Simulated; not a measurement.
# C₂H₆OSn: one molecule under many settings, part 2 of 2

Gaussian basis; the settings change from run to run. The steps go on from the part before.

## (7) CAM-B3LYP/def2-SVPD

This run has multiplicity 3, coordinates scaled by 1.25, D3(BJ) with three-body dispersion.

in.yaml

```yaml
crystal:
  periodic: [false, false, false]
  atoms:
    - {symbol: C, position_ang: [-0.519475, 0.998020, -1.702615]}
    - {symbol: O, position_ang: [1.200676, 0.938631, -1.398644]}
    - {symbol: Sn, position_ang: [2.441680, -0.112717, 0.466098]}
    - {symbol: C, position_ang: [0.281504, -1.109631, 1.833425]}
    - {symbol: H, position_ang: [-0.935502, 2.301660, -1.785563]}
    - {symbol: H, position_ang: [-1.265184, 0.379584, -0.731795]}
    - {symbol: H, position_ang: [-0.806280, 0.395642, -2.900352]}
    - {symbol: H, position_ang: [-0.430064, -1.981243, 1.055624]}
    - {symbol: H, position_ang: [-0.563203, -0.103542, 2.214695]}
    - {symbol: H, position_ang: [0.699847, -1.770404, 2.952755]}
basis:
  gaussian: {orbitals: def2-SVPD}
magnetization: {spin_polarized: true, initial_magnetization: 2}
hamiltonian: {xc: {name: CAM-B3LYP}, dispersion: d3bjatm}
output: {forces: true}
```

Launch:

```
dft run in.yaml --threads 2 --pin off --events-out ev --progress --plain --max-ram 22528MiB --backend cpu
```

Log, shortened:

```text
Functional definition: CAM-B3LYP
  name "CAM-B3LYP"
  cite "Yanai, Tew & Handy, Chem. Phys. Lett. 393, 51 (2004) doi:10.1016/j.cplett.2004.06.011"
  cite "Iikura, Tsuneda, Yanai & Hirao, J. Chem. Phys. 115, 3540 (2001) doi:10.1063/1.1383587"
  cite "Becke, Phys. Rev. A 38, 3098 (1988) doi:10.1103/PhysRevA.38.3098"
  cite "Lee, Yang & Parr, Phys. Rev. B 37, 785 (1988) doi:10.1103/PhysRevB.37.785"
  cite "Vosko, Wilk & Nusair, Can. J. Phys. 58, 1200 (1980) doi:10.1139/p80-159"
[...]
  # Exact exchange under (alpha + beta erf(omega r))/r, Becke's under what is left of 1/r.
[...]
1537 factors; integrals over basis functions are off by at most 9.7e-4 eV
529 factors; integrals over basis functions are off by at most 1.8e-5 eV
[...]
mean field -10035.27197327 eV, -368.7894428658 hartree, gradient 3.4e-5 eV, S^2 2.013957; 4 other end points of the search recorded, 0 dependent functions left out
[...]
Atom 0 at    -0.519475     0.998020    -1.702615 Å, force     0.001862    -0.006494     0.003031 eV/Å
Atom 1 at     1.200676     0.938631    -1.398644 Å, force    -3.757976    -0.744674     0.764704 eV/Å
Atom 2 at     2.441680    -0.112717     0.466098 Å, force    -2.097105     0.958748    -1.817286 eV/Å
Atom 3 at     0.281504    -1.109631     1.833425 Å, force    -4.357684    -2.021838     2.779780 eV/Å
Atom 4 at    -0.935502     2.301660    -1.785563 Å, force     1.627934    -4.289441     0.368078 eV/Å
Atom 5 at    -1.265184     0.379584    -0.731795 Å, force     2.579774     1.978226    -3.081084 eV/Å
Atom 6 at    -0.806280     0.395642    -2.900352 Å, force     1.204167     1.925079     4.000623 eV/Å
Atom 7 at    -0.430064    -1.981243     1.055624 Å, force     2.674781     2.938634     2.214050 eV/Å
Atom 8 at    -0.563203    -0.103542     2.214695 Å, force     3.095037    -3.000151    -1.452103 eV/Å
Atom 9 at     0.699847    -1.770404     2.952755 Å, force    -0.970790     2.261912    -3.779791 eV/Å
Dipole moment:    -0.075775    -0.557303     0.900098 e Å
```

Wall time 16 s (2 threads of AMD EPYC 7R13, shared host); peak memory 0.66 GiB.

Largest force 5.550 eV/Å, dipole 5.10 D, ⟨S²⟩ 2.014.

## (8) B2PLYP/STO-3G

Set apart from the defaults: multiplicity 3, coordinates scaled by 0.96, high accuracy, the search for lower states set to off.

in.yaml

```yaml
crystal:
  periodic: [false, false, false]
  atoms:
    - {symbol: C, position_ang: [-0.398957, 0.766479, -1.307609]}
    - {symbol: O, position_ang: [0.922119, 0.720869, -1.074158]}
    - {symbol: Sn, position_ang: [1.875210, -0.086566, 0.357963]}
    - {symbol: C, position_ang: [0.216195, -0.852197, 1.408070]}
    - {symbol: H, position_ang: [-0.718466, 1.767675, -1.371312]}
    - {symbol: H, position_ang: [-0.971661, 0.291521, -0.562018]}
    - {symbol: H, position_ang: [-0.619223, 0.303853, -2.227471]}
    - {symbol: H, position_ang: [-0.330289, -1.521595, 0.810719]}
    - {symbol: H, position_ang: [-0.432540, -0.079520, 1.700885]}
    - {symbol: H, position_ang: [0.537483, -1.359671, 2.267715]}
basis:
  gaussian: {orbitals: STO-3G}
magnetization: {spin_polarized: true, initial_magnetization: 2}
hamiltonian: {xc: {name: B2PLYP}}
accuracy: high
scf: {lower_state_search: off}
output: {forces: true}
```

Launched as before.

Log, shortened:

```text
Functional definition: B2PLYP
  name "B2PLYP"
  cite "Grimme, J. Chem. Phys. 124, 034108 (2006) doi:10.1063/1.2148954"
  cite "Becke, Phys. Rev. A 38, 3098 (1988) doi:10.1103/PhysRevA.38.3098"
  cite "Lee, Yang & Parr, Phys. Rev. B 37, 785 (1988) doi:10.1103/PhysRevB.37.785"
[...]
971 factors; integrals over basis functions are off by at most 4.2e-9 eV
[...]
mean field -166465.13034471 eV, -6117.4807060503 hartree, gradient 1.9e-8 eV, S^2 2.001883; 0 other end points of the search recorded, 0 dependent functions left out
21 core orbitals not correlated: weight in the atoms' cores, before any rotation towards them, 1.000 or more for the frozen orbitals, at most 0.000 for the correlated occupied ones
reference -166465.13036733 eV, -6117.4807068814 hartree; 18, 16 occupied and 9, 11 virtual orbitals, 971 factors
second order -5.29075671 eV of doubles, -0.00000000 eV of singles
[...]
Atom 1 at     0.922119     0.720869    -1.074158 Å, force     5.408089     0.570779    -0.270295 eV/Å
Atom 2 at     1.875210    -0.086566     0.357963 Å, force    -0.681718    -0.125159     0.115806 eV/Å
Atom 3 at     0.216195    -0.852197     1.408070 Å, force     2.068942     0.482616    -0.530923 eV/Å
Atom 4 at    -0.718466     1.767675    -1.371312 Å, force    -1.280099     2.673426    -0.240089 eV/Å
Atom 5 at    -0.971661     0.291521    -0.562018 Å, force    -2.006600    -1.110635     1.667625 eV/Å
Atom 6 at    -0.619223     0.303853    -2.227471 Å, force    -1.021677    -1.220837    -2.516290 eV/Å
Atom 7 at    -0.330289    -1.521595     0.810719 Å, force    -1.011403    -1.407740    -1.182662 eV/Å
Atom 8 at    -0.432540    -0.079520     1.700885 Å, force    -1.224322     1.571926     0.656594 eV/Å
Atom 9 at     0.537483    -1.359671     2.267715 Å, force     0.404643    -1.119149     1.857517 eV/Å
Dipole moment:     0.287278    -0.105361     0.206496 e Å
Checks for a lower state left out: starts, cluster_reference, orbital_swaps, neighbouring_geometries, increment
```

Wall time 12 s (2 threads of AMD EPYC 7R13, shared host); peak memory 0.36 GiB.

Largest force 5.445 eV/Å, dipole 1.77 D, ⟨S²⟩ 2.002.

## (9) r2SCAN/ANO-RCC-VTZP

Set apart from the defaults: finite nuclei, D3(BJ) with three-body dispersion, high accuracy.

in.yaml

```yaml
crystal:
  periodic: [false, false, false]
  atoms:
    - {symbol: C, position_ang: [-0.415580, 0.798416, -1.362092]}
    - {symbol: O, position_ang: [0.960541, 0.750905, -1.118915]}
    - {symbol: Sn, position_ang: [1.953344, -0.090173, 0.372878]}
    - {symbol: C, position_ang: [0.225203, -0.887705, 1.466740]}
    - {symbol: H, position_ang: [-0.748402, 1.841328, -1.428450]}
    - {symbol: H, position_ang: [-1.012147, 0.303667, -0.585436]}
    - {symbol: H, position_ang: [-0.645024, 0.316513, -2.320282]}
    - {symbol: H, position_ang: [-0.344051, -1.584995, 0.844499]}
    - {symbol: H, position_ang: [-0.450562, -0.082834, 1.771756]}
    - {symbol: H, position_ang: [0.559878, -1.416324, 2.362204]}
basis:
  gaussian: {orbitals: ANO-RCC-VTZP, nuclear_model: gaussian}
hamiltonian: {xc: {name: r2SCAN}, dispersion: d3bjatm}
accuracy: high
```

Same command.

Log, shortened:

```text
Functional definition: r2SCAN
  name "r2SCAN"
  cite "Furness, Kaplan, Ning, Perdew & Sun, J. Phys. Chem. Lett. 11, 8208 (2020) doi:10.1021/acs.jpclett.0c02405"
  cite "Furness, Kaplan, Ning, Perdew & Sun, J. Phys. Chem. Lett. 11, 9248 (2020) doi:10.1021/acs.jpclett.0c03077"
  parent r2scan
[...]
4629 factors; integrals over basis functions are off by at most 5.0e-9 eV
[...]
mean field -172287.86768181 eV, -6331.4623563953 hartree, gradient 5.6e-8 eV, S^2 0.000000; 0 other end points of the search recorded, 0 dependent functions left out
reference -172287.86768465 eV, -6331.4623564997 hartree; 38, 38 occupied and 204, 204 virtual orbitals, 4629 factors
Total energy: -172287.92355832 eV, -6331.4644098195 hartree
Relativity: scalar
```

Run time: 2.1 min. Hardware: 2 threads of AMD EPYC 7R13, shared host; peak memory 2 GiB.

## (10) PBEsol/def2-mTZVPP

Set apart from the defaults: charge +1, multiplicity 2, atoms shaken by 0.03 Å, D3(BJ) with three-body dispersion.

in.yaml

```yaml
crystal:
  periodic: [false, false, false]
  atoms:
    - {symbol: C, position_ang: [-0.429507, 0.770919, -1.364320]}
    - {symbol: O, position_ang: [0.971825, 0.734534, -1.108159]}
    - {symbol: Sn, position_ang: [1.910751, -0.108960, 0.393527]}
    - {symbol: C, position_ang: [0.223914, -0.911289, 1.493643]}
    - {symbol: H, position_ang: [-0.712741, 1.845226, -1.406402]}
    - {symbol: H, position_ang: [-0.997912, 0.305147, -0.584512]}
    - {symbol: H, position_ang: [-0.652636, 0.297660, -2.308617]}
    - {symbol: H, position_ang: [-0.381091, -1.566948, 0.865858]}
    - {symbol: H, position_ang: [-0.440822, -0.116954, 1.797491]}
    - {symbol: H, position_ang: [0.570536, -1.391207, 2.427706]}
basis:
  gaussian: {orbitals: def2-mTZVPP}
total_charge: 1
magnetization: {spin_polarized: true, initial_magnetization: 1}
hamiltonian: {xc: {name: PBEsol}, dispersion: d3bjatm}
```

The command is unchanged.

Log:

```text
Functional definition: PBEsol
  name "PBEsol"
  cite "Perdew et al., Phys. Rev. Lett. 100, 136406 (2008) doi:10.1103/PhysRevLett.100.136406"
  cite "Perdew, Burke & Ernzerhof, Phys. Rev. Lett. 77, 3865 (1996) doi:10.1103/PhysRevLett.77.3865"
  parent pbesol
  exchange = pbesol_x
  correlation = pbesol_c
1244 factors; their error is unknown
mean field evaluation 1: about -9983.1707 eV, gradient 8.6e1 eV
mean field evaluation 2: about -9731.1131 eV, gradient 1.8e2 eV
mean field evaluation 4: about -10012.0982 eV, gradient 2.6e1 eV
mean field evaluation 8: about -10015.4149 eV, gradient 1.3e0 eV
mean field evaluation 16: about -10015.4023 eV, gradient 3.2e-3 eV
mean field evaluation 32: about -10015.2373 eV, gradient 1.4e0 eV
mean field -10015.40225226 eV, -368.0592440871 hartree, gradient 1.8e-5 eV, S^2 0.754944; 6 other end points of the search recorded, 0 dependent functions left out
reference -10015.40229393 eV, -368.0592456185 hartree; 24, 23 occupied and 104, 105 virtual orbitals, 1244 factors
Total energy: -10015.48603463 eV, -368.0623230322 hartree
```

It took 7 s on 2 threads of AMD EPYC 7R13, shared host; peak memory 0.25 GiB.

⟨S²⟩ 0.755.

## (11) All runs side by side

| level | charge | multiplicity | geometry | functions | energy (eV) | time |
| --- | --- | --- | --- | --- | --- | --- |
| B97M-V/def2-SVP | 0 | 1 | shaken | 98 | -10044.195 | 17 s |
| B3LYP5/def2-mTZVP | 0 | 1 | scaled | 116 | -10048.811 | 3 s |
| BHLYP/def2-TZVPP | 0 | 1 | relaxed | 227 | -10048.187 | 6 s |
| PBE0/def2-SVPD | 0 | 1 | relaxed | 143 | -10042.799 | 2.6 s |
| B2GP-PLYP/def2-TZVPP | 0 | 3 | relaxed | 227 | -10038.529 | 38 s |
| CAM-B3LYP/def2-SVPD | 0 | 3 | scaled | 143 | -10035.441 | 16 s |
| B2PLYP/STO-3G | 0 | 3 | scaled | 48 | -166466.559 | 12 s |
| r2SCAN/ANO-RCC-VTZP | 0 | 1 | relaxed | 242 | -172287.924 | 2.1 min |
| PBEsol/def2-mTZVPP | 1 | 2 | shaken | 128 | -10015.486 | 7 s |

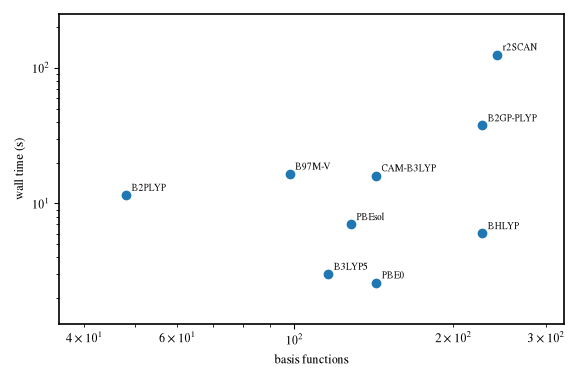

Wall time against the number of basis functions (shared host).

## (12) Results

What follows sums up all 2 parts.

```
                                         quantity                         value
                                             runs                             9
                                         quickest         PBE0/def2-SVPD, 2.6 s
                                          slowest  r2SCAN/ANO-RCC-VTZP, 2.1 min
spread of total energies, same state and geometry                   162245.1 eV
                  dipole, same state and geometry                1.50 to 1.51 D
```

Run time spans a factor of 48, from PBE0/def2-SVPD to r2SCAN/ANO-RCC-VTZP. The jobs differ in tasks and options as well as level. The totals spread over 162245 eV; they can't be compared across methods or bases. Some of these runs are scalar-relativistic and others not, which shifts the totals of all-electron atoms past neon by eV; core potentials, where a basis has them, take the core out of the total altogether. At the PBE0-D4/def2-TZVP geometry and in the same state, runs without warnings or point charges leave forces up to 0.68 eV/Å (PBE0/def2-SVPD), against 6.5 eV/Å where the atoms were moved.
